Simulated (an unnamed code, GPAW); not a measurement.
## Accuracy in the optics of BiAsP2 (model structure)

Settings are changed, step by step, from a base run on BiAsP2 (model structure). The structure is a model built here, which may or may not match a known phase. The cell is first relaxed with the unnamed code.

Calculated with GPAW 26.7.0; DFT, LDA, plane-wave PAW (GPAW data sets), scalar-relativistic, RPA, optical limit.

## 1. Starting point

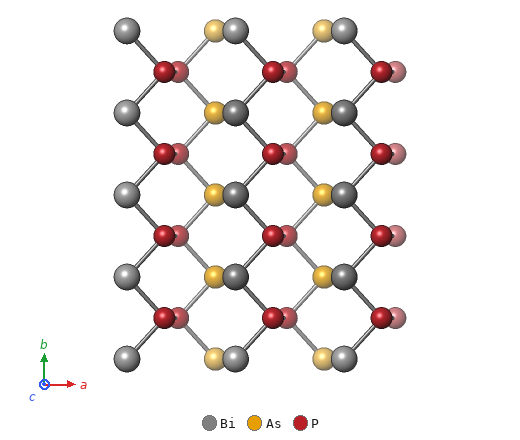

The starting structure, seen from above (bismuth grey, arsenic orange, phosphorus red). 2×3×1 cells are drawn. Some periodic images of atoms are drawn too.

The cell holds 4 atoms: 1 Bi, 1 As and 2 P. Cell: a = 4.920 Å, b = 3.716 Å, c = 28.848 Å, α = 90.0°, β = 90.0°, γ = 90.0°. The As of the upper face replaced by Bi in a single layer of AsP. Vacuum lies along c. The height across the vacuum is the one that the program set for its solve, not the one typed.

## 2. Relaxation

Spectra hang on bond lengths, so the cell is first brought to its minimum.

This step: DFT, LDA, plane-wave PAW, default files, scalar-relativistic, relaxation (unnamed code).

Contents of input.yaml:

```yaml
crystal:
  lattice:
    - [4.91995265, 0.0, 0.0]
    - [0.0, 3.71619514, 0.0]
    - [0.0, 0.0, 18.38614449]
  atoms:
    - { symbol: Bi, position: [0.65624906, 0.5, 0.5686367] }
    - { symbol: As, position: [0.47109354, 0.5, 0.4313633] }
    - { symbol: P, position: [0.0, 0.0, 0.56151753] }
    - { symbol: P, position: [0.12734261, 0.0, 0.43848247] }
  periodic: [true, true, false]
kpoints:
  mp_grid: { grid: [5, 6, 1] }
scf:
  occupations: { method: fermi_dirac, width: 0.05 }
hamiltonian:
  xc: lda
output:
  forces: true
  stress: true
  write_density: true
  write_potential: true
  elf: true
  volumetric_format: npy
relax:
  f_tol: 0.02
  max_steps: 50
  cell: {}
```

Run with:

```
$ dft run input.yaml --threads 1 --pin off --max-ram 4096MiB --backend cpu --events-out ev --progress --plain --runs-dir out
```

Numbers of over 12 decimals in the logs are rounded to 6 here.

Log:

```text
[...]
cell:  # Å, volume = 458.7945 Å³
    - [4.245142, 7.048152527775611e-17, 0]
    - [5.323691513514554e-17, 3.746386, 0]
    - [0, 0, 28.847857]
  atoms:
    - { symbol: Bi, position: [0.619806, 0.5, 0.370016] }
    - { symbol: As, position: [0.476657, 0.5, 0.276911] }
    - { symbol: P, position: [0.041724, -6.13272527649541e-18, 0.351094] }
    - { symbol: P, position: [0.116499, 1.5939048414307847e-18, 0.276676] }
[key lines of the parts left out:]
SCF converged after 8 iterations
Free energy (F): -18310.569001 eV
Fermi energy:    -3.988758 eV
P = ½ c Tr σ = -0.0268 N/m
```

The job ended after 2.8 min (1 thread of Arm Neoverse V1, shared host; peak memory 0.56 GiB).

With the open boundary the program solves in a cell lengthened to 28.8 Å along the normal; volumes below are of that cell.

Step by step:

```csv
step,energy less that of the first step (eV),largest force component (eV/Å),volume (Å³)
1,0.0000,1.8139,527.44
2,-0.2917,0.7353,509.61
3,-0.4030,0.5479,498.09
4,-0.4599,0.1537,489.09
5,-0.4893,0.1337,477.86
6,-0.5202,0.2306,457.12
7,-0.5256,0.1692,455.82
8,-0.5299,0.0735,458.27
9,-0.5304,0.0159,458.79
10*,-0.5288,0.0160,458.79
```

Relaxation steps marked * repeat the geometry before them on a plane-wave basis chosen anew for their cell, so energy and pressure can jump there.

The run keeps the 2 symmetry operations that it works with, so distortions that break them were not tested.

| cell as run | before | after | change |
| --- | --- | --- | --- |
| a (Å) | 4.920 | 4.245 | -13.7 % |
| b (Å) | 3.716 | 3.746 | +0.8 % |

The atoms that moved most (Å, along periodic axes as changes of fractional coordinates times the final cell, across vacuum about the mean position):

| atom | dx | dy | dz | length |
| --- | --- | --- | --- | --- |
| Bi1 | -0.155 | 0.000 | 0.219 | 0.268 |
| P3 | 0.177 | 0.000 | -0.196 | 0.264 |
| P4 | -0.046 | 0.000 | -0.080 | 0.093 |
| As2 | 0.024 | 0.000 | 0.057 | 0.062 |

Final coordinates:

```cif
data_structure
_symmetry_space_group_name_H-M 'P 1'
_symmetry_Int_Tables_number 1
_cell_length_a 4.2451
_cell_length_b 3.7464
_cell_length_c 28.8479
_cell_angle_alpha 90.000
_cell_angle_beta 90.000
_cell_angle_gamma 90.000
_cell_volume 458.79
loop_
_atom_site_label
_atom_site_type_symbol
_atom_site_fract_x
_atom_site_fract_y
_atom_site_fract_z
_atom_site_occupancy
Bi1 Bi 0.61981 0.50000 0.37002 1
As2 As 0.47666 0.50000 0.27691 1
P3 P 0.04172 0.00000 0.35109 1
P4 P 0.11650 0.00000 0.27668 1
```

The relaxation ends with a largest force component of 0.016 eV/Å.

## 3. Ground state

The self-consistent density comes first; it also tells whether there is a gap, which decides the occupations and the need for a Drude term.

This step: DFT, LDA, plane-wave PAW (GPAW data sets), scalar-relativistic, ground state (GPAW 26.7.0).

The cell differs from the one that the last finished run ended in (c 28.848 → 18.386 Å).

Contents of gs.py:

```python
from ase import Atoms
from ase.dft.bandgap import bandgap
from gpaw import GPAW, PW, FermiDirac

atoms = Atoms(['Bi', 'As', 'P', 'P'],
              cell=[[4.245141605100, 0.000000000000, 0.000000000000],
                    [0.000000000000, 3.746385666100, 0.000000000000],
                    [0.000000000000, 0.000000000000, 18.386144490000]],
              scaled_positions=[[0.619805693700, 0.500000000000, 0.573224780800],
                                [0.476657399200, 0.500000000000, 0.427144286800],
                                [0.041723513100, 1.000000000000, 0.543536850300],
                                [0.116498604000, 0.000000000000, 0.426775219200]],
              pbc=[True, True, False])
atoms.calc = GPAW(mode=PW(400), xc='LDA', kpts={'size': (5, 6, 1), 'gamma': True},
                  occupations=FermiDirac(0.05), maxiter=150, txt='gs.txt')
print('energy (eV)', atoms.get_potential_energy())
print('Fermi level (eV)', atoms.calc.get_fermi_level())
print('valence electrons', atoms.calc.get_number_of_electrons())
print('gap (eV)', bandgap(atoms.calc, output=None)[0])
print('direct gap (eV)', bandgap(atoms.calc, direct=True, output=None)[0])
atoms.calc.write('gs.gpw')
```

Run with:

```
$ OMP_NUM_THREADS=1 python gs.py
```

Log:

```text
__  _  _
 | _ |_)|_||  |
 |__||  | ||/\| - 26.7.0

Versions:
  Python: 3.12.14
  ASE:    3.29.0
  Numpy:  2.5.5
  Scipy:  1.18.1
  Libxc:  7.0.0

Input parameters:
  mode=PW(ecut=400.0),
  kpts=MonkhorstPack(size=(5, 6, 1), gamma=True),
  maxiter=150,
  occupations=Occupations(name='fermi-dirac', width=0.05, fixmagmom=False),
  xc=XC(name='LDA')

Diagonalizing LCAO Hamiltonian
Converting LCAO to pw mode
   .---------.
[...]
|         19 |         2.573 |     0.000 |
|         20 |         3.385 |     0.000 |

Gap: 0.427 eV
Transition (v -> c):
  (s=0, k=8, n=14, [0.40, 0.00, 0.00]) -> (s=0, k=0, n=15, [0.00, 0.00, 0.00])
Direct/indirect transitions are different
Direct gap: 0.557 eV
Transition at: (s=0, k=8, n=14, [0.40, 0.00, 0.00])
vacuum-level: 3.368  # V

--- standard output ---
energy (eV) -21.879327
Fermi level (eV) -0.629550
valence electrons 30.0
gap (eV) 0.426607
direct gap (eV) 0.556951
[key lines of the parts left out:]
Converged in 12 steps
Free energy:     -21.879762
dipole moment: (-13.951353, -0.008717, 0.107492)  # |e|*Ang
```

This step gave:

| Property | Result |
| --- | --- |
| energy | -21.88 eV |
| Fermi energy | -0.6295 eV |
| gap on the k-mesh | 0.4266 eV |
| direct gap on the mesh | 0.5570 eV |
| electrons | 30 |

There is a gap, 0.43 eV on this mesh (points off the mesh can give less), so no carriers' term is needed.

## 4. Bands for the response

The response needs many more empty bands than the density does.

This step: DFT, LDA, plane-wave PAW (GPAW data sets), scalar-relativistic, bands at fixed density (GPAW 26.7.0).

Contents of nscf.py:

```python
from ase.dft.bandgap import bandgap
from gpaw import GPAW, FermiDirac

calc = GPAW('gs.gpw').fixed_density(kpts={'size': (16, 18, 1), 'gamma': True}, nbands=69, convergence={'bands': 63},
                                    occupations=FermiDirac(0.001), txt='nscf.txt')
print('gap (eV)', bandgap(calc, output=None)[0])
print('direct gap (eV)', bandgap(calc, direct=True, output=None)[0])
print('top band over the Fermi level (eV)', min(calc.get_eigenvalues(kpt=k)[62] for k in range(len(calc.get_ibz_k_points()))) - calc.get_fermi_level())
calc.write('full.gpw', mode='all')
```

Run with:

```
$ OMP_NUM_THREADS=1 python nscf.py
```

Log:

```text
Diagonalizing LCAO Hamiltonian
Converting LCAO to pw mode
convergence criteria:
- Maximum integral of absolute [eigenst]ate change: 4e-08 eV^2 / valence electron
maximum number of iterations: 150

SCF iterations
|iter     |      energy | eigst |  dens |
|iter:   1||             | +3.48 |       |
|iter:   2||             | +2.12 |       |
|iter:   3||             | +1.04 |       |
[...]
|iter:  18||             | -7.15 |       |
|iter:  19||             | -7.35 |       |
|iter:  20||             | -7.55c|       |
SCF steps: 20
  __  _  _
 | _ |_)|_||  |
 |__||  | ||/\| - 26.7.0

Versions:
  Python: 3.12.14
  ASE:    3.29.0
  Numpy:  2.5.5
  Scipy:  1.18.1
  Libxc:  7.0.0

Input parameters:
  mode=PW(ecut=400.0),
  convergence={'bands': 63},
  gpts=array([20, 18, 90]),
  kpts=MonkhorstPack(size=(16, 18, 1), gamma=True),
  maxiter=150,
  nbands=69,
  occupations=Occupations(name='fermi-dirac', width=0.001, fixmagmom=False),
  parallel={},
  xc=XC(name='LDA')

--- standard output ---
gap (eV) 0.305181
direct gap (eV) 0.321215
top band over the Fermi level (eV) 16.395556
```

This step gave:

| Item | Value |
| --- | --- |
| gap on the k-mesh | 0.3052 eV |
| direct gap on the mesh | 0.3212 eV |

## 5. Dielectric function, RPA

Transitions between filled and empty bands, summed over the zone, give the optical response, so mesh, band count and broadening shape it.

The induced potential is part of this response.

This step: DFT, LDA, plane-wave PAW (GPAW data sets), scalar-relativistic, RPA, optical limit (GPAW 26.7.0).

Contents of df.py:

```python
from gpaw.response.df import DielectricFunction

df = DielectricFunction('full.gpw', frequencies={'type': 'nonlinear', 'domega0': 0.03, 'omega2': 8},
                        ecut=80,
                        eta=0.05,
                        nbands=63,
                        truncation='2D',
                        txt='df.txt')
for direction in ['x', 'y', 'z']:
    df.get_polarizability(xc='RPA', direction=direction, filename=f'df_{direction}.csv')
```

Run with:

```
$ OMP_NUM_THREADS=1 python df.py
```

Log:

```text
Using integrator: PointIntegrator
NonLinearFrequencyDescriptor(from 0.000 to 41.107 eV, 439 points)
Nonperiodic BCs:  [False False  True]
Using integrator: PointIntegrator
NonLinearFrequencyDescriptor(from 0.000 to 41.107 eV, 439 points)
Nonperiodic BCs:  [False False  True]

Calculating chi0 body with:
    Ground state adapter containing:
    Number of spins: 1
    Number of kpoints: 288
    Number of irreducible kpoints: 90
    Number of completely occupied states: 15
    Number of partially occupied states: 15

    Linear response parametrization:
    q_c: [0.0, 0.0, 0.0]
[...]
Calculating chi0 optical extensions with:
    Ground state adapter containing:
    Number of spins: 1
    Number of kpoints: 288
    Number of irreducible kpoints: 90
    Number of completely occupied states: 15
    Number of partially occupied states: 15

    Linear response parametrization:
    Number of frequency points: 439
    Planewave cutoff: 80.0
    Number of bands: 63
    Number of planewaves: 469
    Broadening (eta): 0.05
Integrating chi0 head and wings.

Symmetries of q_c:
    Direct symmetries (Uq -> q): 2
    Indirect symmetries (TUq -> q): 2
In total 4 allowed symmetries.

90 groups of equivalent kpoints. 68.75% reduction.

Integral kind: spectral function wings
```

Read-outs, printed or worked out from the files:

* static polarisability along x: 21.29 Å

The absorbance of the free sheet has structure finer than the step of the table below, so its rows give means over 1 eV, whole bins alone (the curve runs from 0 to 16.3 eV). Peaks (eV: height): E ∥ x 0.3: 4.97, 0.9: 4.89, 2.1: 21.6, 2.7: 17.8, 3.1: 17.0, 3.7: 15.6; E ∥ y 0.9: 9.27, 1.1: 8.09, 2.0: 23.2, 2.5: 18.9, 3.1: 18.2, 4.3: 15.4, 5.0: 14.4.

Sum at mesh points, not converged in k; values under the direct gap are tails of Lorentzian lines. Absorbance of the free sheet against photon energy; means over each step:

```
photon energy (eV)  E ∥ x (%)  E ∥ y (%)
                 1       3.64       5.21
                 2       14.7       17.6
                 3       15.2       15.2
                 4       12.6       13.6
                 5       10.6       12.0
                 6       7.48       8.06
                 7       6.34       6.78
                 8       6.17       6.08
                 9       6.20       5.02
                10       4.58       3.39
                11       3.74       2.89
                12       3.76       2.37
                13       3.23       2.26
                14       2.86       1.96
                15       2.37       1.75
```

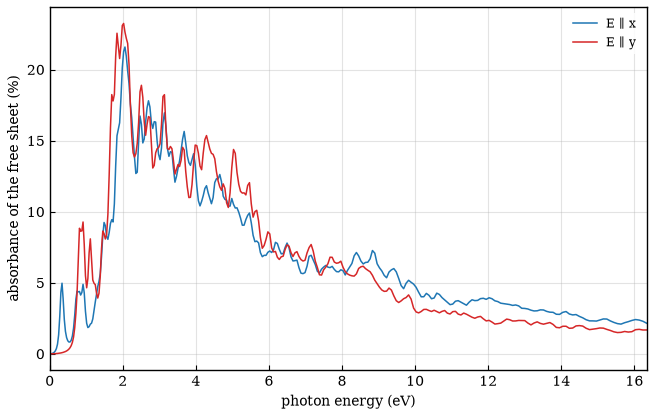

Absorbance of the free sheet against photon energy.

## 6. Scissors of 1 eV

A scissors shift moves all empty bands up rigidly, as a cheap stand-in for the quasiparticle correction.

Changes to df.py since step 5:

```diff
@@ -7,4 +7,5 @@
                         truncation='2D',
+                        eshift=1,
                         txt='df.txt')
-for direction in ['x', 'y', 'z']:
+for direction in ['x']:
     df.get_polarizability(xc='RPA', direction=direction, filename=f'df_{direction}.csv')
```

Run with:

```
$ OMP_NUM_THREADS=1 python df.py
```

Log:

```text
Using integrator: PointIntegrator
NonLinearFrequencyDescriptor(from 0.000 to 41.107 eV, 439 points)
Nonperiodic BCs:  [False False  True]
Using integrator: PointIntegrator
NonLinearFrequencyDescriptor(from 0.000 to 41.107 eV, 439 points)
Nonperiodic BCs:  [False False  True]

Calculating chi0 body with:
    Ground state adapter containing:
    Number of spins: 1
    Number of kpoints: 288
    Number of irreducible kpoints: 90
    Number of completely occupied states: 15
    Number of partially occupied states: 15

    Linear response parametrization:
    q_c: [0.0, 0.0, 0.0]
[...]
Calculating chi0 optical extensions with:
    Ground state adapter containing:
    Number of spins: 1
    Number of kpoints: 288
    Number of irreducible kpoints: 90
    Number of completely occupied states: 15
    Number of partially occupied states: 15

    Linear response parametrization:
    Number of frequency points: 439
    Planewave cutoff: 80.0
    Number of bands: 63
    Number of planewaves: 469
    Broadening (eta): 0.05
Integrating chi0 head and wings.

Symmetries of q_c:
    Direct symmetries (Uq -> q): 2
    Indirect symmetries (TUq -> q): 2
In total 4 allowed symmetries.

90 groups of equivalent kpoints. 68.75% reduction.

Integral kind: spectral function wings
```

Read-outs, printed or worked out from the files:

* static polarisability along x: 10.54 Å

The sum runs over mesh points 0.09 Å⁻¹ apart with no interpolation, so peaks are partly noise of the mesh and static values carry its error.

The absorbance of the free sheet has structure finer than the step of the table below, so its rows give means over 1 eV, whole bins alone (the curve runs from 0 to 16.3 eV). Peaks (eV: height): base run 0.3: 4.97, 0.9: 4.89, 2.1: 21.6, 2.7: 17.8, 3.1: 17.0, 3.7: 15.6; scissors of 1 eV 1.3: 17.4, 1.7: 10.1, 3.1: 28.7, 3.7: 22.9, 4.2: 21.1, 4.7: 18.9.

The runs together. Absorbance of the free sheet against photon energy; means over each step:

```csv
photon energy (eV),base run (%),scissors of 1 eV (%)
1,3.64,3.08
2,14.7,7.06
3,15.2,20.3
4,12.6,19.5
5,10.6,15.4
6,7.48,12.6
7,6.34,8.80
8,6.17,7.31
9,6.20,7.01
10,4.58,6.98
11,3.74,5.14
12,3.76,4.18
13,3.23,4.19
14,2.86,3.61
15,2.37,3.20
```

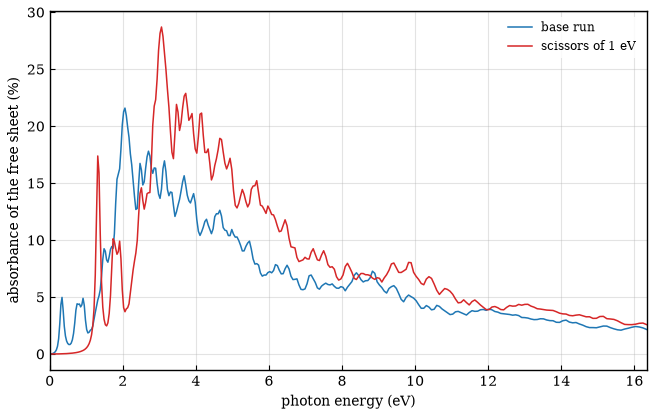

Absorbance of the free sheet, plotted against photon energy.

The static polarisability goes from 21.3 to 10.5 Å.

## 7. Local-field cutoff, 15 eV

Local fields come from the short-wavelength part of the response; the cutoff sets how many plane waves describe it.

Contents of df.py:

```python
from gpaw.response.df import DielectricFunction

df = DielectricFunction('full.gpw', frequencies={'type': 'nonlinear', 'domega0': 0.03, 'omega2': 8},
                        ecut=15,
                        eta=0.05,
                        nbands=63,
                        truncation='2D',
                        txt='df.txt')
for direction in ['z']:
    df.get_polarizability(xc='RPA', direction=direction, filename=f'df_{direction}.csv')
```

Run with:

```
$ OMP_NUM_THREADS=1 python df.py
```

Log:

```text
Using integrator: PointIntegrator
NonLinearFrequencyDescriptor(from 0.000 to 41.107 eV, 439 points)
Nonperiodic BCs:  [False False  True]
Using integrator: PointIntegrator
NonLinearFrequencyDescriptor(from 0.000 to 41.107 eV, 439 points)
Nonperiodic BCs:  [False False  True]

Calculating chi0 body with:
    Ground state adapter containing:
    Number of spins: 1
    Number of kpoints: 288
    Number of irreducible kpoints: 90
    Number of completely occupied states: 15
    Number of partially occupied states: 15

    Linear response parametrization:
    q_c: [0.0, 0.0, 0.0]
[...]
Calculating chi0 optical extensions with:
    Ground state adapter containing:
    Number of spins: 1
    Number of kpoints: 288
    Number of irreducible kpoints: 90
    Number of completely occupied states: 15
    Number of partially occupied states: 15

    Linear response parametrization:
    Number of frequency points: 439
    Planewave cutoff: 15.0
    Number of bands: 63
    Number of planewaves: 39
    Broadening (eta): 0.05
Integrating chi0 head and wings.

Symmetries of q_c:
    Direct symmetries (Uq -> q): 2
    Indirect symmetries (TUq -> q): 2
In total 4 allowed symmetries.

90 groups of equivalent kpoints. 68.75% reduction.

Integral kind: spectral function wings
```

The local-field cutoff is low, so local fields may not be converged. The gap is small and seen on the mesh alone; bands may touch between the points, and no carriers' term was added.

The runs together. The Im polarisability per area by photon energy; read off at these points:

```
photon energy (eV)  base run (Å)  local-field cutoff, 15 eV (Å)
                 0             0                              0
                 1        7.8e-4                         7.8e-4
                 2       0.00611                        0.00663
                 3       0.00969                         0.0104
                 4        0.0244                         0.0255
                 5        0.0512                         0.0498
                 6        0.0526                         0.0523
                 7        0.0527                         0.0549
                 8        0.0755                         0.0785
                 9         0.162                          0.149
                10         0.137                          0.125
                11         0.127                          0.114
                12         0.246                          0.218
                13         0.242                          0.223
                14         0.249                          0.229
                15         0.462                          0.371
                16         0.595                          0.513
```

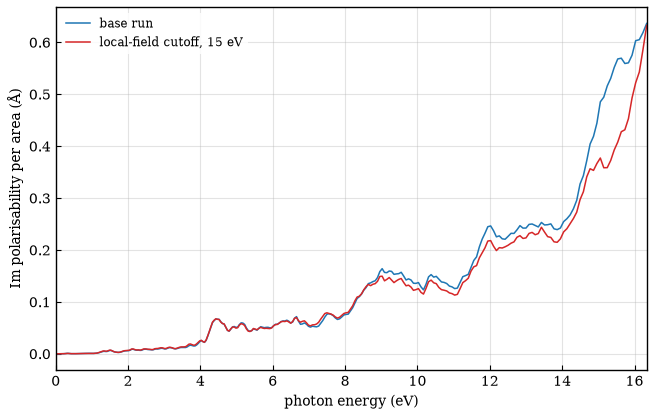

Im polarisability per area against photon energy.

(Part 1 of 2 ends here.)

[Machine, clock and banner lines and Python warnings are left out of the logs.]

[Logs are printed without paths, hosts, clocks, repeated set-up lines and the standing remarks that a program may print on its own settings, such as how far it seeks lower states.]

[Hosts, paths, dates, database ids (printed as entryN), source tags and the programs' standing remarks are cut or masked in the printed files.]
